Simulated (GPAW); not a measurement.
# The Si K absorption edge of WSi₂ beside the emission into the same level

WSi₂ (space group I4/mmm, No. 139), with a = 3.214 Å and c = 7.830 Å. Nearest to the absorbing atom are nine Si at 2.59 to 3.21 Å and five W at 2.62 Å. The Si K edge was computed with PBE in GPAW, from dipole transitions into the empty bands. The core level stays filled, so the final states are those of the ground state. The lines are broadened by a Gaussian of 0.9 eV full width that widens to 3.5 eV at 25 eV.

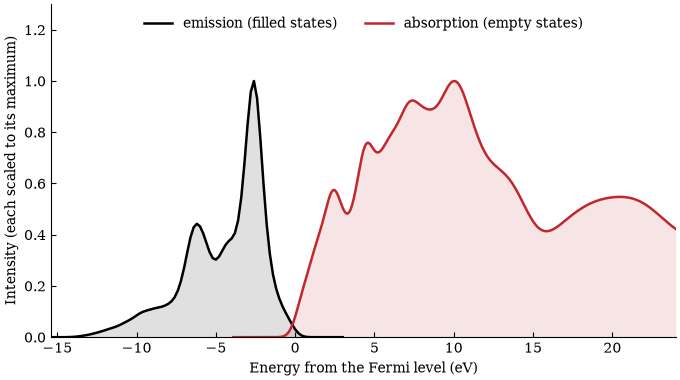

The emission is strongest 2.6 eV below the Fermi level, the absorption 10.0 eV above it. There is no gap on the mesh used, so the filled and empty parts meet. Both parts show the p character at the Si atom: emission that of the filled bands, absorption that of the empty ones. Such bands belong to the neighbours as well. The missing core hole would change the absorption, in the first few eV most of all.

Run times and hardware (GPAW, PBE, Si2W, 3 atoms, cutoff 430 eV), all on 4 MPI ranks of Arm Neoverse V2, shared host:

| run | k-mesh | spectrum's k-mesh | empty bands | wall time |
| --- | --- | --- | --- | --- |
| SCF | 11×11×11 | – | – | 14 s |
| core-level spectrum | 15×15×15 | 13×13×13 | 32 | 100 s |
